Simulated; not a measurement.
# Tl_Zn in ZnO (P6_3mc): charge-transition levels and formation energies

Aim: at which Fermi levels does Tl_Zn in ZnO (P6_3mc) change its charge? The model is a cell of 72 host atoms with 1 Zn taken out and 1 Tl put in.

Method: place-levels on r2SCAN runs: charge-transition levels and formation energies with image-charge correction and potential alignment at the atomic sites; PAW set soft_1.

The experiments to compare with:

For ZnO, wurtzite (bulk crystal), “Band structure of ZnO from resonant x-ray emission spectroscopy” (2008, arxiv:0805.4641) quotes earlier work: band gap (fundamental direct gap at Gamma, experimental literature value) 3.4 eV [Rounded literature value quoted in passing for comparison with theory; sample, method and …].

## (1) The starting structure

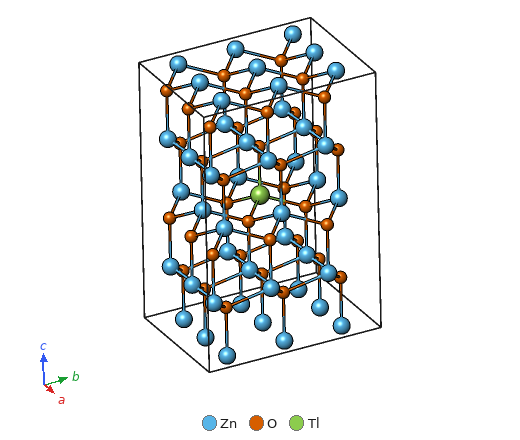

The cell as given, slightly off an axis (zinc blue, oxygen orange, thallium green). Some periodic images of atoms are drawn too.

The cell holds 72 atoms: 35 Zn, 36 O and 1 Tl. Cell: a = 9.705 Å, b = 9.705 Å, c = 10.424 Å, α = 90.0°, β = 90.0°, γ = 120.0°. It derives from ZnO (space group P6_3mc). Nearest the centre at fractional (0.444, 0.556, 0.500): Tl38 at 0.00 Å, O11 at 1.97 Å, O43 at 1.97 Å, O35 at 1.97 Å, O40 at 1.98 Å, Zn9 at 3.21 Å, Zn41 at 3.21 Å, Zn13 at 3.21 Å.

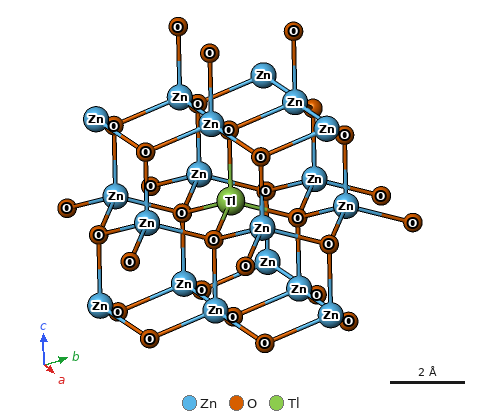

The atoms within 5 Å of the centre.

Coordinates:

```xyz
72
Lattice="9.7047 0.0000 0.0000 -4.8523 8.4045 0.0000 0.0000 0.0000 10.4244" Properties=species:S:1:pos:R:3 pbc="T T T"
Zn    1.6174    0.9338    2.6083
Zn    0.0000    1.8677    0.0022
O     1.6174    0.9338    4.5862
O     0.0000    1.8677    1.9801
Zn    1.6174    0.9338    7.8205
Zn    0.0000    1.8677    5.2144
O     1.6174    0.9338    9.7984
O     0.0000    1.8677    7.1923
Zn    0.0000    3.7353    2.6083
Zn   -1.6174    4.6692    0.0022
O     0.0000    3.7353    4.5862
O    -1.6174    4.6692    1.9801
Zn    0.0000    3.7353    7.8205
Zn   -1.6174    4.6692    5.2144
O     0.0000    3.7353    9.7984
O    -1.6174    4.6692    7.1923
Zn   -1.6174    6.5368    2.6083
Zn   -3.2349    7.4707    0.0022
O    -1.6174    6.5368    4.5862
O    -3.2349    7.4707    1.9801
Zn   -1.6174    6.5368    7.8205
Zn   -3.2349    7.4707    5.2144
O    -1.6174    6.5368    9.7984
O    -3.2349    7.4707    7.1923
Zn    4.8523    0.9338    2.6083
Zn    3.2349    1.8677    0.0022
O     4.8523    0.9338    4.5862
O     3.2349    1.8677    1.9801
Zn    4.8523    0.9338    7.8205
Zn    3.2349    1.8677    5.2144
O     4.8523    0.9338    9.7984
O     3.2349    1.8677    7.1923
Zn    3.2349    3.7353    2.6083
Zn    1.6174    4.6692    0.0022
O     3.2349    3.7353    4.5862
O     1.6174    4.6692    1.9801
Zn    3.2349    3.7353    7.8205
Tl    1.6174    4.6692    5.2144
O     3.2349    3.7353    9.7984
O     1.6174    4.6692    7.1923
Zn    1.6174    6.5368    2.6083
Zn    0.0000    7.4707    0.0022
O     1.6174    6.5368    4.5862
O     0.0000    7.4707    1.9801
Zn    1.6174    6.5368    7.8205
Zn    0.0000    7.4707    5.2144
O     1.6174    6.5368    9.7984
O     0.0000    7.4707    7.1923
Zn    8.0872    0.9338    2.6083
Zn    6.4698    1.8677    0.0022
O     8.0872    0.9338    4.5862
O     6.4698    1.8677    1.9801
Zn    8.0872    0.9338    7.8205
Zn    6.4698    1.8677    5.2144
O     8.0872    0.9338    9.7984
O     6.4698    1.8677    7.1923
Zn    6.4698    3.7353    2.6083
Zn    4.8523    4.6692    0.0022
O     6.4698    3.7353    4.5862
O     4.8523    4.6692    1.9801
Zn    6.4698    3.7353    7.8205
Zn    4.8523    4.6692    5.2144
O     6.4698    3.7353    9.7984
O     4.8523    4.6692    7.1923
Zn    4.8523    6.5368    2.6083
Zn    3.2349    7.4707    0.0022
O     4.8523    6.5368    4.5862
O     3.2349    7.4707    1.9801
Zn    4.8523    6.5368    7.8205
Zn    3.2349    7.4707    5.2144
O     4.8523    6.5368    9.7984
O     3.2349    7.4707    7.1923
```

Known beforehand: the electronic dielectric constant, (5.30, 5.30, 5.34), and the static one, (10.07, 10.07, 10.93), from a response run on this crystal (DFPT, PBEsol) at that run's own cell.

The cell's shortest repeat is 9.7 Å.

## (2) What was run first

Levels follow from differences of total energies between charge states, each relaxed by itself.

Each atom starts 0.05 Å or so off its site in a random direction: a symmetric start keeps its symmetry, and would miss off-centre moves and Jahn–Teller distortions. Forces are taken at one point at (¼, ¼, ¼). The cell holds 1 electron more than the neutral one, with a uniform background that keeps it neutral on the whole.

The sampling was tested on the host first: at the k-points planned (1x1x1 shifted 0.25 0.25 0.25) its energy lies -0.008 eV an atom from the dense-mesh value, under the bound of 0.02 eV set for this test; that bounds the host's error, not the defect's.

One of the inputs; charge, spin and start change from state to state.

Contents of qm1.relax/input.yaml:

```yaml
crystal:
  lattice:
    - [3.23489549, 0.0, 0.0]
    - [-1.61744775, 2.80150168, 0.0]
    - [0.0, 0.0, 5.2122085]
  atoms:
    - { symbol: Zn, position: [0.66666667, 0.33333333, 0.50041752] }
    - { symbol: Zn, position: [0.33333333, 0.66666667, 0.00041752] }
    - { symbol: O, position: [0.66666667, 0.33333333, 0.87989248] }
    - { symbol: O, position: [0.33333333, 0.66666667, 0.37989248] }
  supercell: [3, 3, 2]
  defects: [{ substitution: { at: 37, symbol: Tl } }]
total_charge: -1
basis:
  ecutwfc: 500
  xc_grid: 2
hamiltonian:
  xc: r2scan
  pseudopotentials: { kind: paw, paw: { folder: soft_1 } }
kpoints:
  mp_grid: { grid: [1, 1, 1], shift: [0.25, 0.25, 0.25] }
scf:
  occupations: { method: fixed }
  max_iter: 60
output:
  forces: true
  charged_corrections: { epsilon: [5.3, 5.3, 5.34], static_epsilon: [10.07, 10.07, 10.93] }
relax:
  f_tol: 0.02
  max_steps: 80
  random_displacement: { amplitude: 0.05, seed: 5957 }
checkpoint:
  write: "../qm1.relax.run"
  compress: false
  write_wavefunctions: true
  write_every: 100000
```

On the command line:

```
$ dft run input.yaml --threads 4 --pin off --max-ram 15073MiB --backend cpu --events-out ev --progress --plain --runs-dir out
```

Defect states can disperse in a cell of this size, so the energy is taken again at a 2×2×2 shifted mesh, on the relaxed structure.

The run of this state that the levels use, under r2SCAN:

Contents of qm1.point/input.yaml:

```yaml
crystal:
  checkpoint: "../qm1.relax.run"
  host: checkpoint
total_charge: -1
basis:
  ecutwfc: 500
  xc_grid: 2
hamiltonian:
  xc: r2scan
  pseudopotentials: { kind: paw, paw: { folder: soft_1 } }
kpoints:
  mp_grid: { grid: [2, 2, 2], shift: [0.5, 0.5, 0.5] }
scf:
  occupations: { method: fermi_dirac, width: 0.01 }
  max_iter: 60
output:
  forces: true
  eigenvalues: true
  charged_corrections:
    epsilon: [5.3, 5.3, 5.34]
    static_epsilon: [10.07, 10.07, 10.93]
    defect_position: [0.444444, 0.555556, 0.500209]
  eigenstates: { localisation: true }
  populations: true
  band_densities: [{ bands: [v1, v1] }, { bands: [c1, c1] }]
  write_density: true
  write_potential: true
  volumetric_format: npy
  elf: true
checkpoint:
  read: "../qm1.relax.run"
  write: "../qm1.point.run"
  compress: false
  write_wavefunctions: false
  write_every: 100000
```

Relaxations under r2SCAN at one point at (¼, ¼, ¼); times on 4 threads of Arm Neoverse V2, shared host:

| charge | moment (μB) | occupations | outcome | steps | largest displacement against the far atoms (Å) | time |
| --- | --- | --- | --- | --- | --- | --- |
| −1 | 0 | fixed | converged | 10 | 0.83 | 4.7 min |
| 0 | 1 | fixed | converged | 6 | 0.38 | 7.2 min |
| +1 | 0 | fixed | converged | 9 | 0.18 | 4.6 min |
| +1 | 2 | fixed | converged | 6 | 0.39 | 7.5 min |

Single points under r2SCAN at a 2×2×2 shifted mesh; times on 4 threads of Arm Neoverse V2, shared host:

```csv
charge,moment (μB),occupations,outcome,time
−1,0,fermi-dirac,converged,3.1 min
0,1,fermi-dirac,converged,6.9 min
+1,0,fermi-dirac,converged,3 min
+1,2,fermi-dirac,converged,6.3 min
```

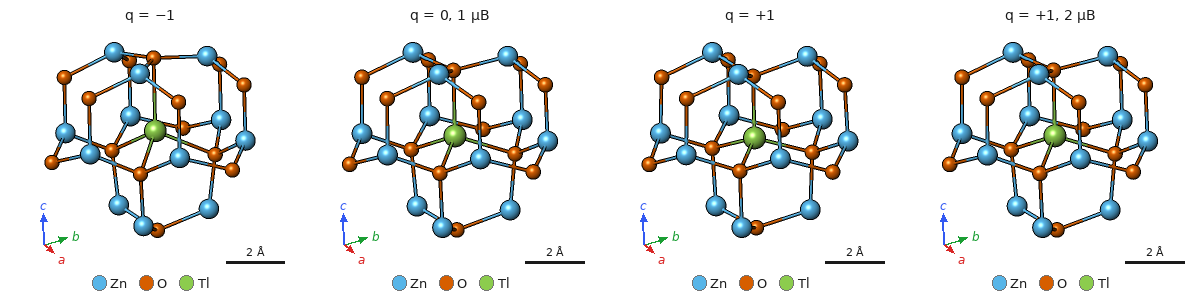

The structures near the centre after relaxation with r2SCAN, by charge.

Distances (Å) from Tl38 to the nearest atoms after relaxation with r2SCAN:

```
charge  moment (μB)      1.      2.      3.      4.       5.       6.
    −1            0  O 2.37  O 2.37  O 2.37  O 2.61  Zn 3.16  Zn 3.16
     0            1  O 2.25  O 2.25  O 2.25  O 2.30  Zn 3.26  Zn 3.26
    +1            0  O 2.14  O 2.14  O 2.14  O 2.16   O 3.15  Zn 3.29
    +1            2  O 2.26  O 2.26  O 2.26  O 2.30  Zn 3.26  Zn 3.26
```

## (3) Levels against the band edges, r2SCAN

A charged cell interacts with its images and the background, and its potential has another zero than the host's. place-levels removes the first by a point-charge model, screened by the static dielectric constant since the ions have relaxed around the charge, and the second by comparing potentials at atoms far from the defect.

The host is a run of the defect-free crystal in the same cutoffs, grids and k-points, so that basis and sampling errors cancel in part in the differences. The host is run in a cell of 4 atoms on a matching mesh. Its band edges are searched through the zone by a band path, so the gap is smaller than, or equal to, that on the mesh. Chemical potentials are energies per atom of Zn (hcp) and Tl (hcp), run with the same functional and cutoff.

Contents of levels.point.yaml:

```yaml
host:
  run: host.point.run
states: [qm1.point.run, q0_M1.point.run, qp1.point.run, qp1_M2.point.run]
geometry_from:
  qm1.point.run: qm1.relax.run
  q0_M1.point.run: q0_M1.relax.run
  qp1.point.run: qp1.relax.run
  qp1_M2.point.run: qp1_M2.relax.run
  host.point.run: host.relax.run
chemical_potentials:
  Zn:
    energy: -3325.676395
    dataset: "<sha256 of the dataset>"
  Tl:
    energy: -11460.43654
    dataset: "<sha256 of the dataset>"
epsilon: [5.3, 5.3, 5.34]
static_epsilon: [10.07, 10.07, 10.93]
vertical:
  - { from: qm1.point.run, to: qm1.point_neutral.run }
  - { from: qp1.point.run, to: qp1.point_neutral.run }
  - { from: qp1_M2.point.run, to: qp1_M2.point_neutral.run }
```

On the command line:

```
$ dft place-levels levels.point.yaml -- --threads 4 --pin off --max-ram 15073MiB
```

Numbers of over 12 decimals in the logs are rounded to 6 here.

The log of the run:

```text
[... repeated set-up lines and file paths are left out, and long positions are rounded to six places ...]
(+1/0) 1.366 eV above the valence edge, in the conduction band
(0/-1) 1.566 eV above the valence edge, in the conduction band
formation energy of charge +1: +1.684 eV with the Fermi level at the valence edge
formation energy of charge 0: +3.050 eV with the Fermi level at the valence edge
formation energy of charge -1: +4.617 eV with the Fermi level at the valence edge
vertical -1 to 0: no energy, since no alignment is typed
  the change from vertical[0].from (qm1.point.run) to vertical[0].to (qm1.point_neutral.run): by its potential at epsilon [5.3, 5.3, 5.34] it stands at 0.464 0.534 0.507, with an rms radius of about 2.2 Å (1.1 1.1 1.6 Å across the planes of the cell's [...]
vertical +1 to 0: no energy, since no alignment is typed
  the change from vertical[1].from (qp1.point.run) to vertical[1].to (qp1.point_neutral.run): by its potential at epsilon [5.3, 5.3, 5.34] it stands at 0.456 0.543 0.498, with an rms radius of about 2.9 Å (1.6 1.6 1.8 Å across the planes of the cell's [...]
vertical +1 to 0: no energy, since no alignment is typed
  the change from vertical[2].from (qp1_M2.point.run) to vertical[2].to (qp1_M2.point_neutral.run): by its potential at epsilon [5.3, 5.3, 5.34] it stands at 0.890 0.105 0.165, with an rms radius of about 6.1 Å (3.5 3.5 3.5 Å across the planes of the cell's [...]
  edges by r2scan, gap 1.235 eV; the host is sampled to repeats of 19.41 Å
  the defect's cells are sampled to repeats of 19.41 Å, like sampling
  charge +1: -148357.5709 eV with its correction of +0.418 eV, at epsilon [10.07, 10.07, 10.93], aligned at sites: +0.2091 eV, mean over 33 atomic sites at or beyond 4.85 Å from the defect at [0.4444, 0.5556, 0.5002], with +0.003392 for the charge's moments [...]
  charge 0: +0.000 eV for its dipole among its images, +0.010 omitted
  charge -1: -148340.8030 eV with its correction of -0.073 eV, at epsilon [10.07, 10.07, 10.93], aligned at sites: +0.2825 eV, mean over 33 atomic sites at or beyond 4.85 Å from the defect at [0.4444, 0.5556, 0.5002], with -0.025997 for the charge's moments [...]
  charge +1: states[3] (qp1_M2.point.run) stands 1.566 eV higher, with a moment of 2.00 μB against 0.00
  states[3] (qp1_M2.point.run): levels filled in part (TS 0.004 eV): its energy is of no whole electron's
  of states[2] (qp1.point.run): it parts from the run at its places by a charge that spreads by about 1.6 Å along one vector (1.5 Å or more is wide), by its potential at epsilon [5.3, 5.3, 5.34], taken for that of held ions (one typed too small widens it), [...]
  of states[1] (q0_M1.point.run): its displacements don't fall off away from the defect: farther atoms stand 0.024 Å off the host's places. [...]
  of states[0] (qm1.point.run): its displacements don't fall off away from the defect: farther atoms stand 0.04 Å off the host's places. [...]
  of states[3] (qp1_M2.point.run): it parts from the run at its places by a charge that spreads by about 3.5 Å along one vector (1.5 Å or more is wide), by its potential at epsilon [5.3, 5.3, 5.34], taken for that of held ions (one typed too small widens it), [...]
  of vertical[0].from (qm1.point.run): its displacements don't fall off away from the defect: farther atoms stand 0.04 Å off the host's places. [...]
  of vertical[0].to (qm1.point_neutral.run): its displacements don't fall off away from the defect: farther atoms stand 0.04 Å off the host's places. [...]
  of vertical[1].from (qp1.point.run): its displacements don't fall off away from the defect: farther atoms stand 0.021 Å off the host's places. [...]
  of vertical[1].to (qp1.point_neutral.run): its displacements don't fall off away from the defect: farther atoms stand 0.021 Å off the host's places. [...]
  vertical[2].from (qp1_M2.point.run): levels filled in part (TS 0.004 eV): its energy is of no whole electron's
  of vertical[2].from (qp1_M2.point.run): its displacements don't fall off away from the defect: farther atoms stand 0.024 Å off the host's places. [...]
  of vertical[2].to (qp1_M2.point_neutral.run): its displacements don't fall off away from the defect: farther atoms stand 0.024 Å off the host's places. [...]
```

Wall time 0.39 s (4 threads of Arm Neoverse V2, shared host).

(Part 1 of 2 ends here.)

[Logs are printed without paths, hosts, clocks, repeated set-up lines and the standing remarks that a program may print on its own settings, such as how far it seeks lower states.]

[Hosts, paths, dates, database ids (printed as entryN), source tags and the programs' standing remarks are cut or masked in the printed files.]

[Where a table of states has a column of steps, it counts the stored structures, which are thinned; the runs took as many ionic steps or more.]

[A defect's name tells the site on which it was built; relaxed atoms can leave that site.]

[For some hosts the program warned that the k-mesh of the response run may be too coarse for force constants and the static dielectric constant; such warnings are not shown here.]
